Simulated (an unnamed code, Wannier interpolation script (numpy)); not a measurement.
# YHg: Hall response at cheaper and tighter settings, part 2 of 2

Cheaper and tighter settings are run for YHg. Which results move, and what do they cost?

unnamed code; PBE, plane waves, spinors with spin–orbit coupling; Wannier interpolation.

So far. Step 8 (Self-consistent run, the unnamed code): The run, held to time reversal, converged; its Fermi energy lies at 13.91 eV on this program's zero. Step 8 (Self-consistent run, the unnamed code): Against the run before, the free energy moves by -0.075 meV an atom.

**9. Overlaps and projections**

Level of this step: PBE plane-wave DFT on spinors with spin-orbit coupling, PAW potentials; Wannier functions (unnamed code).

The Wannier step is made anew for this run.

Trial orbitals: Y 5s, Y 5p, Y 4d, Hg 6s, Hg 6p and Hg 5d (36 spinor functions). The windows are counted from the Fermi energy of the run before: outer to 29.2 eV above it, frozen to 4.0 eV.

input.yaml reads:

```yaml
crystal:
  lattice:
    - [3.68, 0.0, 0.0]
    - [0.0, 3.68, 0.0]
    - [0.0, 0.0, 3.68]
  atoms:
    - { symbol: "Y", position: [0.5, 0.5, 0.5] }
    - { symbol: Hg, position: [0.0, 0.0, 0.0] }
kpoints:
  mp_grid: { grid: [7, 7, 7] }
scf:
  occupations: { method: fermi_dirac, width: 0.05 }
  n_extra_bands: 23
  max_iter: 120
hamiltonian:
  xc: pbe
magnetization:
  noncollinear: true
  spin_orbit: true
checkpoint:
  read: ck
output:
  wannier:
    kmesh: [5, 5, 5]
    projections:
      - { species: "Y", l: s, shell: 5 }
      - { species: "Y", l: p, shell: 5 }
      - { species: "Y", l: d, shell: 4 }
      - { species: Hg, l: s, shell: 6 }
      - { species: Hg, l: p, shell: 6 }
      - { species: Hg, l: d, shell: 5 }
    seedname: w
    disentanglement: { window: [5.29, 43.07], frozen_window: [5.29, 17.91] }
```

The run is started by

```sh
> dft run input.yaml --threads 2 --pin off --max-ram 5120MiB --backend cpu --events-out ev --progress --plain --runs-dir out
```

Numbers of over 12 decimals in the logs are rounded to 6 here.

Output:

```text
[...]
Crystal: 2 atoms, lattice volume = 49.836 Å³
Basis set: ecut = 420 eV, 949 PW (Γ)
Bands: 54, of which v1, the nominal top of the filled ones, is band 31 counted from 1 (30 counted from 0)
Symmetry: 48 space group operations + 48 with time reversal
[...]
k-points: 20 of 343
Projection manifold: j_resolved (fully-relativistic pseudo-atomic orbitals)
[...]
k-point 0: bands = [... 27 lower, 7.5274, 14.2046, 14.2046, 14.2046, 14.2046, 17.3202, 17.3202, 17.6757, ... 19 higher]
  k-point 1: bands = [... 27 lower, 7.5168, 14.0136, 14.0136, 14.1553, 14.1553, 16.2561, 16.2561, 16.7382, ... 19 higher]
  k-point 2: bands = [... 27 lower, 7.4988, 12.7037, 12.7037, 14.0404, 14.0404, 15.3631, 15.3631, 15.7127, ... 19 higher]
  k-point 19: bands = [... 27 lower, 10.6314, 11.8877, 11.8877, 12.3430, 12.3430, 13.7316, 13.7316, 17.8303, ... 19 higher]
[key lines of the parts left out:]
SCF converged after 2 iterations
Magnetization: |M| = 0.0000 μB,  M = (+0.0000, +0.0000, +0.0000) μB
Free energy (F): -17704.642029 eV
Fermi energy:    13.908883 eV
```

Elapsed: 40 s, on 2 threads of Arm Neoverse V1, shared host; peak memory 1.1 GiB; 76 s of CPU time.

The run warns that some states missed the solver's threshold; the test on the path below shows whether that reached the model.

The run wrote the overlaps, projections and energies for the next step.

**10. Sums over the zone**

The script again builds its own model from the overlaps and sums it.

berry.in reads:

```
seed = w
model = projections
fermi_energy = 13.90889
temperature = 100
threads = 2
electrons = 15
meshes = 20 20 20  45 45 45  70 70 70
reduce_mesh = true
outer_window = 5.29 41.93
frozen_window = 5.29 17.91
subspace_iterations = 15
spread_steps = 150
start = atomic
broadening = 0.2
bands_file = bands.tsv
path = 0 0 0  0 0.5 0  0.5 0.5 0  0 0 0  0.5 0.5 0.5  0 0.5 0
check_window = 1.5
```

The run is started by

```sh
> python berry.py berry.in
```

Output:

```text
Wannier interpolation of Berry-phase quantities

 bands 86, functions 36, k-points 125 (5 5 5), neighbours 6
 states in the outer window: 64 to 68; frozen: 22 to 24
 subspace: Omega_I = 39.4675 A^2 after 15 iterations; least singular value of the projections 8.99e-02; spread descent 34 steps; share on the trial orbitals 0.9901
 total spread 64.2997 A^2
   n      centre (A)                     spread (A^2)
   1    1.8400    1.8400    1.8400     2.3441
   2    1.8400    1.8400    1.8400     2.3441
   3    1.8400    1.8400    1.8400     3.0741
   4    1.8400    1.8400    1.8400     3.0741
   5    1.8400    1.8400    1.8400     3.0738
   6    1.8400    1.8400    1.8400     3.0738
[...]
sums are averaged over 96 operations of the point group (48 with time reversal)
 Fermi level of the model for 15 electrons at 100 K: 13.9421 eV (+33 meV from the typed one)

 bands on the path within 1.5 eV of the Fermi level: miss against the run's own, r.m.s. 20.5 meV, largest 79 meV (716 levels)
 model ready after 16 s

 anomalous Hall conductivity at the Fermi level (S/cm)
   mesh            T = 0: yz          zx          xy    |  T: yz          zx          xy       seconds   points summed
   20   20   20          0.0         0.0         0.0  |         0.0         0.0         0.0      12.1      8000
   45   45   45          0.0         0.0         0.0  |         0.0         0.0         0.0       7.0      4375
   70   70   70          0.0         0.0         0.0  |         0.0         0.0         0.0      22.6     15000
 mesh 20 20 20: spin Hall z:xy x:yz y:zx     246.5     246.5     246.5; orbital    1646.6    1646.6    1646.6; Nernst   0.000   0.000   0.000
 mesh 45 45 45: spin Hall z:xy x:yz y:zx     251.2     251.2     251.2; orbital    1650.0    1650.0    1650.0; Nernst   0.000   0.000   0.000
 mesh 70 70 70: spin Hall z:xy x:yz y:zx     250.3     250.3     250.3; orbital    1653.5    1653.5    1653.5; Nernst   0.000   0.000   0.000
 largest part removed by the averaging on the shifted mesh 20 20 20 (noise of model and mesh): ahc 0, shc 13, ohc 19

 at the Fermi level, T = 100 K: states below 15.002, density of states 1.667 /eV a cell
[...]
plasma energies xx yy zz (eV):    4.253    4.253    4.253
[...]
spin Hall conductivity ((hbar/e) S/cm); rows current, columns field
   x         0.0        0.0        0.0
             0.0        0.0      250.3
             0.0     -250.3        0.0
   y         0.0        0.0     -250.3
             0.0        0.0        0.0
           250.3        0.0        0.0
   z         0.0      250.3        0.0
          -250.3        0.0        0.0
             0.0        0.0        0.0
 orbital (atom-centred) Hall conductivity ((hbar/e) S/cm); rows current, columns field
   x         0.0        0.0        0.0
             0.0        0.0     1653.5
             0.0    -1653.5        0.0
   y         0.0        0.0    -1653.5
             0.0        0.0        0.0
          1653.5        0.0        0.0
   z         0.0     1653.5        0.0
         -1653.5        0.0        0.0
             0.0        0.0        0.0
[...]
done after 57 s
```

Run time: 58 s. Hardware: 2 threads; peak memory 0.57 GiB; 1.7 min of CPU time.

Counting electrons on the dense mesh moves the Fermi energy by +33 meV from the typed one; the mesh and smearing of the self-consistent run and the miss of the model all enter. All sums of the script use the moved value.

The model follows the run's bands within 1.5 eV of the Fermi energy to 21 meV r.m.s. and 79 meV at worst, inside the 50 and 400 meV that were set as limits.

On the meshes from coarse to fine the spin Hall component z:xy at 100 K reads 246, 251 and 250 (hbar/e) S/cm. The last step changes it by under 1 %, so at the Fermi energy the sum has settled for this model.

**11. The runs together**

```
                             run  spin Hall conductivity ((hbar/e) S/cm)  miss along the path near the Fermi energy, r.m.s. (eV)  core-minutes
420 eV, SCF 6×6×6, Wannier 4×4×4                                     324                                                  0.0250           3.4
420 eV, SCF 7×7×7, Wannier 5×5×5                                     250                                                  0.0205           3.9
```

The runs together, line z:xy. Spin Hall conductivity, z:xy against shift of the Fermi energy, zero at the neutral filling; values in (hbar/e) S/cm:

```
shift of the Fermi energy (eV)  420 eV, SCF 6×6×6, Wannier 4×4×4  420 eV, SCF 7×7×7, Wannier 5×5×5
                          -1.4                             -33.1                             -15.3
                          -1.2                             -99.6                             -61.9
                          -1.0                              -116                             -80.9
                          -0.8                             -60.9                             -59.8
                          -0.6                              42.9                              19.1
                          -0.4                               207                               145
                          -0.2                               310                               235
                           0.0                               324                               250
                           0.2                             -29.6                              29.7
                           0.4                              58.2                              61.8
                           0.6                              96.0                              73.5
                           0.8                             -35.7                             -57.9
                           1.0                              -225                              -238
                           1.2                              -336                              -319
                           1.4                              -627                              -570
```

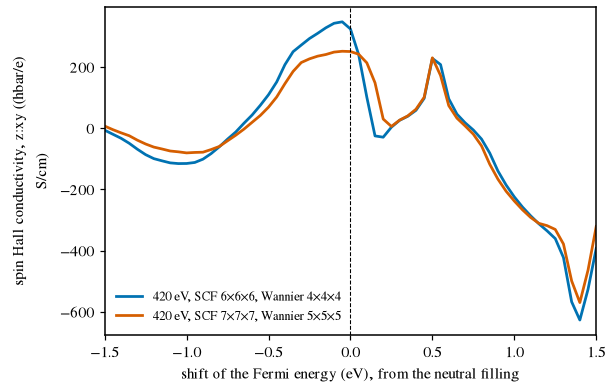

Spin Hall conductivity, z:xy, plotted against shift of the Fermi energy.

**12. What came out**

```yaml
spin_hall_conductivity_z_xy_420_ev_scf_6x6x6_wannier_4x4x4: 324 (hbar/e) S/cm
spin_hall_conductivity_z_xy_420_ev_scf_7x7x7_wannier_5x5x5: 250 (hbar/e) S/cm
```

In words: Runs whose values don't stand are left out. From the first to the last of the runs compared the spin Hall conductivity goes from 324 to 250 (hbar/e) S/cm, at 1.1 times the cost; the last two still differ by 74, so even the tightest is not shown to be converged. Only the intrinsic part is computed; wherever there are carriers, scattering adds side-jump and skew parts of either sign.

[Logs and program files are shortened in this print: banners, set-up blocks, solver, clock and traceback lines can be left out without a mark of their own.]

[Logs are printed without paths, hosts, clocks, repeated set-up lines and the standing remarks that a program may print on its own settings, such as how far it seeks lower states.]

[Hosts, paths, dates, database ids (printed as entryN), source tags and the programs' standing remarks are cut or masked in the printed files.]

[Where a cell is said to come from a database of computed structures, the database is the Materials Project.]

[Lattice constants of own cells that a recipe calls measured were typed without a cited source.]
